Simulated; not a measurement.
# V_F in BaLiF₃: formation energy and charge states

An F vacancy (V_F) in BaLiF₃ (Pm3̄m), in a supercell of 80 atoms. The energies are PBEsol results of an electronic-structure code. Formation energies are given with chemical potentials of the pure elements. For F this is the F-rich limit, where the defect costs the most; other conditions shift all charge states alike. The solid line is the lowest formation energy, dotted lines continue each charge state, and the slope is the charge.

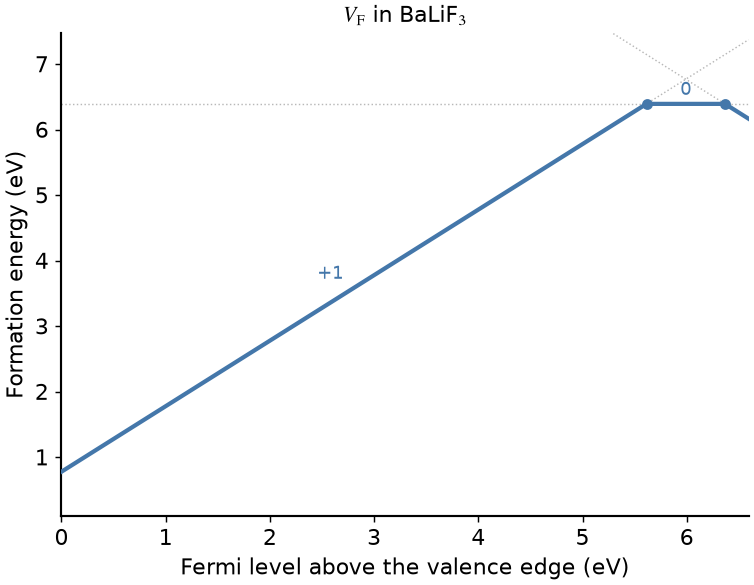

As the Fermi level rises through the gap, the lowest state goes +1 → 0 → −1. The transition levels are ε(+1/0) = 5.61 eV and ε(0/−1) = 6.37 eV above the valence edge.

```
charge state  formation energy at the valence edge (eV)  at the conduction edge (eV)
          +1                                       0.78                         7.37
           0                                       6.39                         6.39
          −1                                      12.76                         6.16
```

Charge states from +1 to −1 were run. Charged states carry corrections for the periodic images and the potential's zero, of up to 0.22 eV. PBEsol gives a gap of 6.59 eV, probably less than the measured one, and it can misplace deep levels by an eV or more. Whether BaLiF₃ takes this structure at room conditions isn't tested here.

Unless a measurement is named, the values are calculated.

Measured cost of this study's runs, whether or not they are used above, on shared hosts:

| run | level | formula | atoms | charge | k-mesh | cutoff | hardware | wall time |
| --- | --- | --- | --- | --- | --- | --- | --- | --- |
| cell relaxation | PBEsol | BaLiF3 | 5 | 0 | 7×7×7 | 420 eV | 32 threads of Arm Neoverse V2 | 1.1 s |
| DFPT phonons | PBEsol | BaLiF3 | 5 | 0 | 6×6×6 | 420 eV | 32 threads of Arm Neoverse V2 | 4.3 s |
| relaxation of atoms | PBEsol | Ba16Li16F47 | 79 | -1 | 1×1×1 | 420 eV | 1 × NVIDIA GB200 with 32 threads of Arm Neoverse V2 | 3.1 s |
| relaxation of atoms | PBEsol, spin-polarised | Ba16Li16F47 | 79 | 0 | 1×1×1 | 420 eV | 1 × NVIDIA GB200 with 32 threads of Arm Neoverse V2 | 4 s |
| relaxation of atoms | PBEsol | Ba16Li16F47 | 79 | +1 | 1×1×1 | 420 eV | 1 × NVIDIA GB200 with 32 threads of Arm Neoverse V2 | 3.5 s |
| SCF | PBEsol | BaLiF3 | 10 in the unit cell | 0 | 1×1×1 | 420 eV | 32 threads of Arm Neoverse V2 | 2.8 s |
| place-levels (post-processing) | PBEsol | Ba16Li16F47 | 79 | 0 | – | – | 32 threads of Arm Neoverse V2 | 2 s |

Each time is that of one step. Some steps read the files of earlier runs, which need not all be listed here.
